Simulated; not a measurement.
# Which axis? Three views of MgH₂

MgH₂ in the orthorhombic space group Pbcn; a = 4.476 Å, b = 5.394 Å and c = 4.895 Å. Cell and atoms were relaxed with PBEsol.

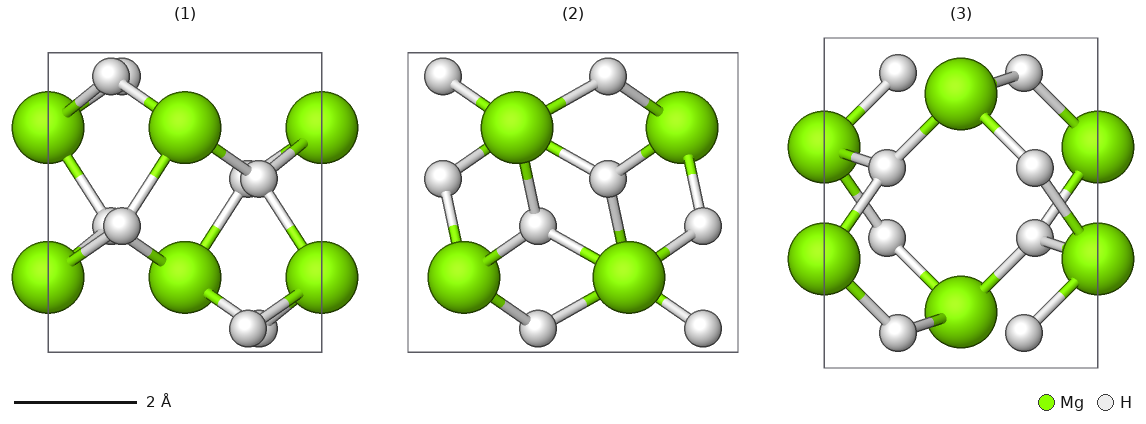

**Panel (1) looks down which axis?** Down b: its outline is spanned by a and c (4.48 by 4.89 Å), which the scale bar confirms.

**Panel (2) looks down which axis?** Down a: its outline is spanned by b and c (5.39 by 4.89 Å), which the scale bar confirms.

**Panel (3) looks down which axis?** Down c: its outline is spanned by a and b (4.48 by 5.39 Å), which the scale bar confirms.

The structure is taken as given: this run doesn't tell whether it is the form that the compound takes at room conditions.

Run time: 33 s on 8 threads of Arm Neoverse V2, overloaded host (cell relaxation, PBEsol, MgH2, 12 atoms, k-mesh 6×5×6, cutoff 420 eV).
